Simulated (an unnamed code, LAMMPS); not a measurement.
# Static equation of state of amorphous Al2O3 at 2.75 g/cm^3 (90 atoms)

Density of this cell: 2.84 g/cm³. The cell holds 90 atoms: 36 Al and 54 O. Cell: a = 10.177 Å, b = 10.213 Å, c = 10.331 Å, α = 88.3°, β = 89.1°, γ = 89.7°. The starting structure: 90 atoms (36 Al, 54 O) placed at random at 2.75 g/cm³, melted at 5000 K for 10 ps at fixed volume with the Morse and Coulomb pair potential with partial charges (Pedone, Malavasi, Menziani, Cormack and Segre, J. Phys. Chem. B 110, 11780 (2006)). Quenched from 5000 K to 300 K at 50 K/ps and fixed volume, held 5 ps, then minimised at fixed cell.

Calculated with the unnamed code: Kohn-Sham DFT, PBE, PAW (set soft_2), plane waves; cutoff 420 eV, Γ point, fixed occupations. Cell and atoms were relaxed first, to V0 = 11.923 Å³ an atom at a residual P0 = -0.002 GPa. The cell was then scaled evenly, and the atoms were relaxed at each volume.

| volume (Å³/atom) | pressure (GPa) |
| --- | --- |
| 10.731 | ? |
| 11.208 | 6.865 |
| 11.565 | 3.502 |
| 12.281 | -2.901 |
| 12.638 | -5.681 |

**Question.** Fit the third-order Birch–Murnaghan equation to the rows given and extrapolate to the withheld row.

Worked fit:

Take the Eulerian strain f = ½[(V0/V)^(2/3) − 1] and the normalised pressure F = (P − P0) / [3f(1 + 2f)^(5/2)]. The third-order Birch–Murnaghan equation is then the line F = B0 + (3/2)B0(B′ − 4) f, so u = f and v = F.

```
      u = f  v = F (GPa)
  0.0210569      98.0444
  0.0102567      108.228
-0.00975679      104.057
 -0.0190505      109.515
```

With n = 4: mean u = 6.2655e-4, mean v = 104.961, Σ(u − ū)² = 0.0010051, Σ(u − ū)(v − v̄) = -0.19007. Slope b = -0.19007 / 0.0010051 = -189.10; intercept a = v̄ − b ū = 105.08.

So B0 = a = 105 GPa and B′ = 4 + 2b/(3a) = 2.80. At the withheld volume f = 0.03638, F = a + b f = 98.20 GPa, and P = P0 + 3f(1 + 2f)^(5/2) F.

Prediction at 10.731: 12.77 GPa. The run gave 11.51 GPa, so the fit is high by 1.3 GPa (11 % of the value).

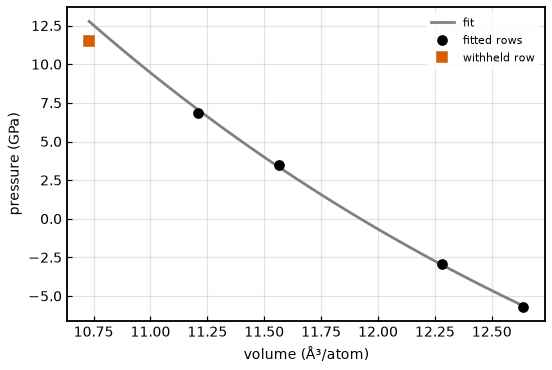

The fit, the rows that it rests on and the withheld row.

The series isn't one smooth equation of state: even a line fitted to all rows, the withheld one included, misses F by up to 6.8 %, the count of bonds changes along the series and an atom moves over 0.5 Å in some relaxation. B0 and B′ are then only the numbers of this fit, not moduli of the material. Among the rows given, the largest miss of the fit is at 11.208, by 0.21 GPa (1.2 % of the range of the table).

Limits: Static cells at zero temperature; the cell shape is held. The program notes that the SCF threshold of these relaxations is loose for the stress. The quench rate of 50 K/ps is many orders above laboratory rates, so the cell is likely richer in defects and strain than a real sample. The network of bonds at the start is that of the classical potential that made the cell, and needn't be the one that DFT or experiment would give. Only the Γ point is sampled, in a cell whose shortest periodic width is 10 Å.

Measured cost of this study's runs, whether or not they are used above (unnamed code, PBE, Al2O3, 90 atoms, k-mesh 1×1×1, cutoff 420 eV), all on 4 threads of Arm Neoverse V1, shared host:

| run | runs | wall time |
| --- | --- | --- |
| SCF and DOS | 1 | 14 s |
| relaxation of atoms | 5 | 39 to 71 s each |

[Logs are printed without paths, hosts, clocks, repeated set-up lines and the standing remarks that a program may print on its own settings, such as how far it seeks lower states.]

[Hosts, paths, dates, database ids (printed as entryN), source tags and the programs' standing remarks are cut or masked in the printed files.]
